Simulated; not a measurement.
# Field-gradient calculation of C

- system: C (Fmmm, 2 atoms in the cell)
- method: DFT, PBEsol, all-electron PAW with datasets made for the crystal, scalar-relativistic, no spin polarisation

The structure derives from an entry of the Crystallography Open Database. It belongs to a series of runs on one base structure; here: equal xx and yy strain of -2 %, crystal datasets. Figures and captions count atoms from 1; the log counts them from 0 in places.

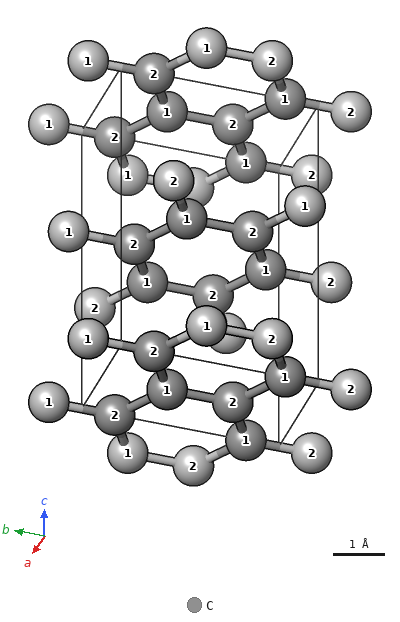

Figure 1. The structure as given in the input (ball-and-stick view of the cell 4 times as large as that of the calculation, set on its symmetry axes, seen at an oblique angle; neighbours outside the cell are drawn fainter; atoms are numbered from 1 in the order of the input). Near neighbours in the crystal (not all of them lie inside the picture): C has 3 C at 1.39 Å.

**The input**
```yaml
crystal:
  lattice:
    - [0.0, 2.08446, 3.348]
    - [1.20344, 0.0, 3.348]
    - [1.20344, 2.08446, 0.0]
  atoms:
    - { symbol: C, position: [0.16667, 0.83333, 0.16667] }
    - { symbol: C, position: [0.83333, 0.16667, 0.83333] }
kpoints:
  mp_grid: { grid: [18, 18, 18] }
scf:
  occupations: { method: fermi_dirac, width: 0.05 }
hamiltonian:
  xc: pbesol
  pseudopotentials: { kind: all_electron, datasets: crystal }
output:
  forces: true
  stress: true
  eigenvalues: true
  efg: { contact_densities: true }
```

Run as:
```bash
dft run input.yaml --threads 1 --pin off --max-ram 3072MiB --backend cpu --events-out ev --progress --plain --runs-dir out
```

**Log**
```
hamiltonian.pseudopotentials.datasets: crystal makes datasets for this crystal and solves the spheres of its atoms anew in each pass: cutoff 620.0 eV, the density's 2480.0 eV; recipe 0bbfab6cba92.33, for an error of 0.50 meV an atom under PBE, 1.0 meV for the cell; an energy difference from a run of another recipe may be off by several times the error for the cell, under r2SCAN by more, where some 0.1 meV an atom stays at smaller errors; C in spheres of 0.693 Å, 4 of its electrons in bands
band count auto-derived: 9 (N_el = 8.0; filled up to band 4; 8 by the electrons, moments and atoms)
Engine: dft, x86_64-unknown-linux-gnu
Pseudopotentials: kind: all_electron
Pseudopotential: C, paw, valence charge 4, recommended cutoff 620 eV (normal), crystal/all_electron/pbesol/scalar/gaussian/C, Koelling and Harmon's equation, gaussian nucleus
Functional definition: PBEsol
  exchange = pbesol_x
  correlation = pbesol_c
Crystal: 2 atoms, lattice volume = 16.797 Å³
Basis set: ecut = 620 eV, 581 PW (Γ), exchange–correlation on 72×60×40 points (8 copies of the dense FFT grid, shifted against one another)
Bands: 9, of which v1, the nominal top of the filled ones, is band 4 counted from 1 (3 counted from 0)
Symmetry: 8 space group operations
Space group: Fmmm (ITA 69), of the structure as read, at distance tolerance 2.6e-5 Å
k-points: 865 of 5832
Non-local potential: C, projectors of the file, l = 0: 1, l = 1: 1
PAW form: soft (Blöchl's): semilocal exchange-correlation on the pseudo side does not see the compensation charge
PAW one-centre angular grid: C, 110 points (default); XC on its mesh's 1847 points in the sphere
Initial density: superposition of atomic densities (neutral atoms: chi_scale 0, normalization atom)
Initial wavefunctions: pseudopotential atomic-orbital guess
Functional: x = pbesol(κ = 0.804, μ = 0.12345679012345678), c = pbesol(β = 0.046)
iter 1 solved again at ethr=3.81e-2 eV; its pass at ethr=1.00e-1 eV (dr2=3.04e0 eV) is discarded
SCF iter   1: F=—  HF=-2066.370902 eV  |F-HF|=—  |Δ(HF+E_count)|=         —  Δρ=1.49e-1  dr2=3.12e0  ethr=3.81e-2  ⟨swp⟩=2.1  Hψ=51711  notcnv=0
preconditioner: auto → none  [metal: Δε(μ)=0.059 eV  Ē_g=21.402 eV  σ=0.050 eV  W_gap=0.29  n_scr=2 (ndim 8)  ℏωp=25.6 eV  f_vac=0.000  D(μ)=0.03/eV (n_scr^D=0)  sad-step TF]
SCF iter   2: F=—  HF=-2065.687908 eV  |F-HF|=—  |Δ(HF+E_count)|=   6.83e-1  Δρ=8.52e-2  dr2=1.21e0  ethr=3.81e-2  ⟨swp⟩=2.2  Hψ=15773  notcnv=0  defer=40
iter 3 solved again at ethr=1.25e-4 eV; its pass at ethr=1.51e-2 eV (dr2=1.00e-2 eV) is discarded
SCF iter   3: F=—  HF=-2065.171462 eV  |F-HF|=—  |Δ(HF+E_count)|=   5.16e-1  Δρ=1.12e-2  dr2=1.04e-2  ethr=1.25e-4  ⟨swp⟩=3.5  Hψ=46672  notcnv=0  defer=268
SCF iter   4: F=—  HF=-2065.170607 eV  |F-HF|=—  |Δ(HF+E_count)|=   8.54e-4  Δρ=1.80e-3  dr2=2.63e-4  ethr=1.25e-4  ⟨swp⟩=3.0  Hψ=16929  notcnv=0  defer=159
SCF iter   5: F=—  HF=-2065.171485 eV  |F-HF|=—  |Δ(HF+E_count)|=   8.78e-4  Δρ=2.32e-4  dr2=1.69e-6  ethr=3.29e-6  ⟨swp⟩=3.1  Hψ=21998  notcnv=0  defer=27
SCF iter   6: F=—  HF=-2065.171497 eV  |F-HF|=—  |Δ(HF+E_count)|=   1.13e-5  Δρ=4.24e-5  dr2=5.59e-8  ethr=2.12e-8  ⟨swp⟩=3.0  Hψ=14276  notcnv=0  defer=14
SCF iter   7: F=-2065.171497 eV  HF=-2065.171497 eV  |F-HF|=2.29e-10  |Δ(HF+E_count)|=   2.09e-7  Δρ=3.88e-6  dr2=1.08e-9  ethr=6.98e-10  ⟨swp⟩=3.0  Hψ=13792  notcnv=0  defer=8
SCF 1 converged in 7 iterations: F = -2065.171494 eV  dr2 = 1.08e-9
  Residual-converged pass: ⟨swp⟩=3.3  Hψ=14127  notcnv=0  max |occ|·‖R‖ = 5.3e-6 eV (tolerance 5.3e-6 eV)  dr2=1.10e-9  dr2_onsite=7.88e-10  max |Δocc| = 4.5e-10
  greatest PAW one-centre occupation: 0.291 electrons in one spin orbital (limit 2), on the C atom at site 1 (counted from 0), in its partial waves of l = 0
SCF converged after 7 iterations
Free energy (F): -2065.171494 eV
Harris-Foulkes:  -2065.171494 eV  (|F-HF|=2.29e-10)
Internal energy: -2065.171284 eV  (E = F + TS)
E sigma→0 (E₀):  -2065.171389 eV
Entropy (-TS):   -0.000210 eV (-0.105 meV/atom)
Past the cutoff: the bands carry plane waves up to 1.75 times it, of which those up to 1.5 times it add -0.000181 eV an atom, each by itself; the spheres take 0.000167 eV an atom off the energy for waves past 1.75 times it
By the cutoff:   a pressure is off by up to 0.008 GPa (1.2 times the spheres' own share and the shells' term, over an atom's volume, and 0.004 GPa: a bound that held against runs at twice the plane waves)
Past the cutoffs: a stress includes 0.0016 GPa for waves and charges beyond them, in addition to the slope of what the spheres take
In the spheres:  the bands' charges fall short by 2.6e-7 e at most (sound up to 1e-3)
Fermi energy:    7.682750 eV
--- Per-component energies (eV) ---
  E_band       = -13.531531
  E_kinetic    = 193.551546
  E_local      = -273.010331  (includes V_loc(G=0)·N_el)
  E_nonlocal   = 10.291183
  E_hartree    = 95.469752
  E_xc         = -92.979755
  E_vxc        = -120.593708  (∫ρ·V_xc dr)
  E_paw        = -1902.710178  (= ΣΔE_a)
  E_vpaw       = -147.868912  (= ΣTr[D̂ρ^β])
  E_ewald      = -228.942346
  E_smearing   = -0.000210  (= −TS)
  E_closure    = 133.158846  (closes the sum)
  Σ components = -2065.171494   (vs F -2065.171494, Δ=0.00e0)
  The terms above E_closure are by the made datasets' own strengths, without shells solved beside the bands.
--- Forces (eV/Å), atoms counted from 1 ---
  atom   1  C      0.00000000     0.00338369     0.00000000
  atom   2  C     -0.00000000    -0.00338369     0.00000000
  max |Σ_I F_I| component: 0.00e0 eV/Å
--- Stress (GPa, compression-positive) ---
       29.554573      -0.000000      -0.000000
       -0.000000      29.051225      -0.000000
       -0.000000      -0.000000       1.715306
  P = ⅓ Tr σ = 20.1070 GPa (201.070 kbar)
--- PAW observables at the nuclei: V_zz in 10²¹ V/m², potentials from the cell's mean, atoms counted from 1 ---
  atom   1  C  V_zz =    +2.954984   η = 0.0011   by run symmetry: allowed
            electrostatic potential = -412.724716 V   contact ρ = 860.238853 e/Å³
  atom   2  C  V_zz =    +2.954984   η = 0.0011   by run symmetry: allowed
            electrostatic potential = -412.724716 V   contact ρ = 860.238853 e/Å³
--- Band table (eV; the first three rows and the last of 865) ---
  k-point 0: bands = ["-12.5056", "0.6149", "4.7365", "4.7592", "11.4686", "16.4716", "16.5401"]
  k-point 1: bands = ["-12.4267", "0.6854", "4.4497", "4.5729", "11.6003", "16.5639", "16.8324"]
  k-point 2: bands = ["-12.1903", "0.8975", "3.6145", "4.1221", "11.9939", "16.6341", "17.7853"]
  k-point 864: bands = ["-12.2014", "-1.3751", "4.7258", "4.7477", "16.4407", "16.5047", "17.8360"]
```

**Results in brief**

```tsv
quantity	value
outcome	converged
space group (tolerance 0.01 Å)	Fmmm (69)
electrons in bands (core shells apart)	8
free energy	−2065.1715 eV
Fermi energy	7.683 eV
pressure	20.11 GPa
field gradient V_zz (10²¹ V/m²)	C 2.95, C 2.95
largest force (length of the vector)	0.003 eV/Å
hardware	1 thread of Intel Xeon (Sapphire Rapids), 64 GiB of memory available, shared host
wall time	41 s
peak memory	1.1 GiB
```
